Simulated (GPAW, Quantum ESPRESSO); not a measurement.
Consider MnSe (F-43m).

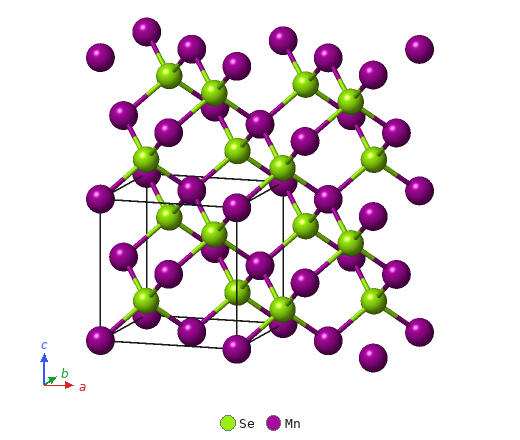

The structure (selenium green, manganese purple). Bonds to atoms that aren't drawn are left out. 2×1×2 conventional cells are drawn. Some periodic images of atoms are drawn too.

```cif
data_structure
_symmetry_space_group_name_H-M 'P 1'
_symmetry_Int_Tables_number 1
_cell_length_a 4.1154
_cell_length_b 4.1154
_cell_length_c 4.1154
_cell_angle_alpha 60.000
_cell_angle_beta 60.000
_cell_angle_gamma 60.000
_cell_volume 49.28
loop_
_atom_site_label
_atom_site_type_symbol
_atom_site_fract_x
_atom_site_fract_y
_atom_site_fract_z
_atom_site_occupancy
Se1 Se 0.75000 0.75000 0.75000 1
Mn2 Mn 0.00000 0.00000 0.00000 1
```

Absorber: atom 2, with 4 Se at 2.52 Å (tetrahedral, site symmetry -43m). Method: Quantum ESPRESSO XSpectra, LDA, excited-electron core hole (neutral cell), 8-atom cell with 5.8 Å between holes, 4×4×4 k points, dipole transitions, Lorentzian half width 0.58 eV up to 4 eV, rising linearly to 4 eV at 25 eV.

The database entry behind the starting cell is an old determination (1938), so it need not match the best structure at ambient conditions.

Q: What does the Mn K edge look like?

Main maxima up to 30 eV above the zero (height): 7.0 eV (1.34) and 15.2 eV (1.30). A K edge sees empty p states, which here mix into the lowest empty bands, so that weight starts at the zero. The total-energy difference is 6546.64 eV. One term is added: -25.71 eV, since the hole is spin-paired here and a spin-polarised one costs that much less in the free atom (computed apart). The photon energy is then 6520.93 eV. The tabulated edge of the element is 6539 eV. The functional leaves an error in such absolute values: in the free atom LDA prices this hole 15.4 eV below PBE (computed apart), and PBE is itself good to a few eV.

The Mn K spectrum (energy from the energy zero of the input (xe0, at the border of filled and empty states); intensity scaled to a mean of 1 over the first 20 eV; the points at xe0, where the cut of filled states can leave a spike, are interpolated):

```tsv
E (eV)	intensity
-2.0	0.05
-0.5	0.09
1.0	0.22
2.5	0.27
4.0	0.55
5.5	0.91
7.0	1.34
8.5	1.16
10.0	1.18
11.5	1.16
13.0	1.24
14.5	1.30
16.0	1.29
17.5	1.26
19.0	1.24
20.5	1.21
22.0	1.20
23.5	1.19
25.0	1.19
26.5	1.21
28.0	1.22
29.5	1.23
31.0	1.23
```

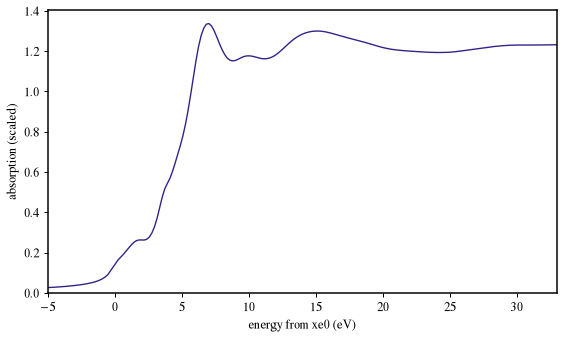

The Mn K edge.

The unit cell's mesh shows no gap over 0.35 eV. That is right for a metallic compound; for a small-gap or correlated insulator it would be the fault of the functional or of the assumed magnetic order, and the hole would be screened too well. Quadrupole 1s→3d transitions, which feed the pre-edge, are not in the dipole spectrum. The spins start ferromagnetically in a simple order, which needn't be the measured one; gap and edge can depend on it. The holes are only 5.8 Å apart, so the shape is probably not converged with cell size; no larger cell was run here. The structure is a published determination, not relaxed.

Run times and hardware (MnSe, cutoff 57 Ry), on shared hosts:

| program | run | level | atoms | k-mesh | core hole | hardware | wall time |
| --- | --- | --- | --- | --- | --- | --- | --- |
| Quantum ESPRESSO's pw.x | SCF | LDA, spin-polarised | 2 | 8×8×8 | – | 4 MPI ranks of Arm Neoverse V1 | 14 s |
| Quantum ESPRESSO's pw.x | SCF | LDA, spin-polarised | 8 | 5×5×5 | XCH | 4 MPI ranks of Arm Neoverse V1 | 4.8 min |
| Quantum ESPRESSO's xspectra.x | a stored spectrum broadened anew | LDA | 8 | 4×4×4 | XCH | 1 thread of Arm Neoverse V1 | 1.6 s |

Each time is that of one step. Some steps read the files of earlier runs, which need not all be listed here.

[Banner, clock and machine lines of the logs are left out without a mark of their own.]

[Logs are printed without paths, hosts, clocks, repeated set-up lines and the standing remarks that a program may print on its own settings, such as how far it seeks lower states.]

[Hosts, paths, dates, database ids (printed as entryN), source tags and the programs' standing remarks are cut or masked in the printed files.]

[Lists of maxima count a maximum above −3 eV only where it reaches 4 % of the highest in the window and stands out from its surroundings by 2 % of it (1.5 % where it reaches 55 %); shoulders and weaker maxima are passed over, and of the rest the first, up to two pre-edge ones and the few strongest are named.]

[This study's Quantum ESPRESSO runs used version 7.5.]
